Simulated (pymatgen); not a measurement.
# Ca₃GeO seen with X-rays and with neutrons

Ca₃GeO, orthorhombic, space group Pnma (No. 62), with a = 6.689 Å, b = 9.451 Å and c = 6.681 Å. Both patterns were computed from this one structure by kinematic theory, for Cu Kα radiation (1.5418 Å) and neutrons of 1.494 Å (nuclear scattering alone). The axis d doesn’t depend on the wavelength, so lines of the same planes stand at the same place.

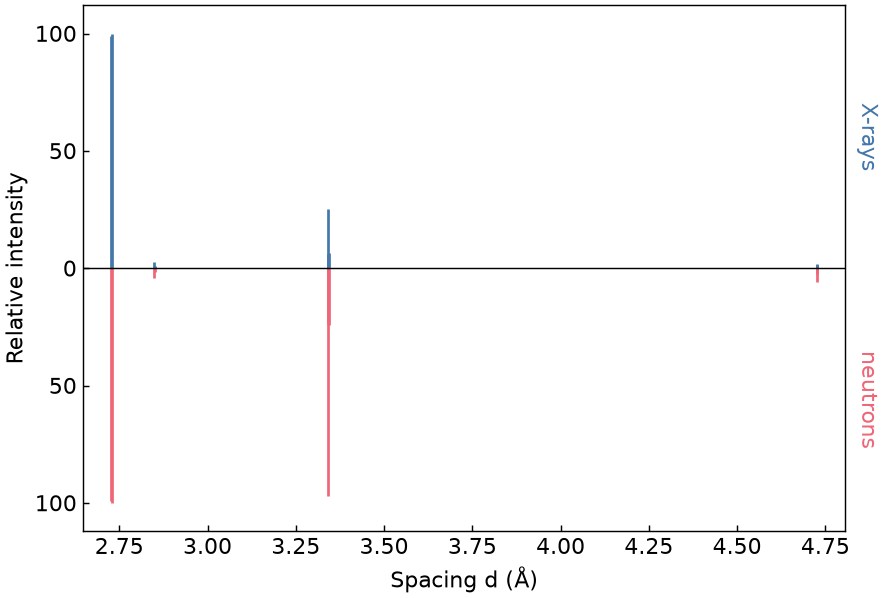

(220), at d = 2.730 Å, is the strongest line with both in the range shown. (121) goes from 25 % with X-rays to 97 % with neutrons. X-rays scatter from electrons, so Ge with 32 of them outweighs O with 8, and the atoms' scattering falls off towards small d. Neutrons scatter from nuclei, without such a fall-off, and with scattering lengths that have nothing to do with the number of electrons: 8.2 fm for Ge, 4.7 fm for Ca and 5.8 fm for O. The X-ray pattern was computed with the atoms at rest, the neutron pattern with B factors of 1.0 to 1.6 Å². Both patterns are scaled to their strongest line in the range shown; lines under about 0.5 % are missing.

Run times and hardware (pymatgen, Ca3GeO), all on 1 thread of Arm Neoverse V1, shared host:

| run | wall time |
| --- | --- |
| X-ray powder pattern | 1.5 s |
| neutron powder pattern | 1.7 s |
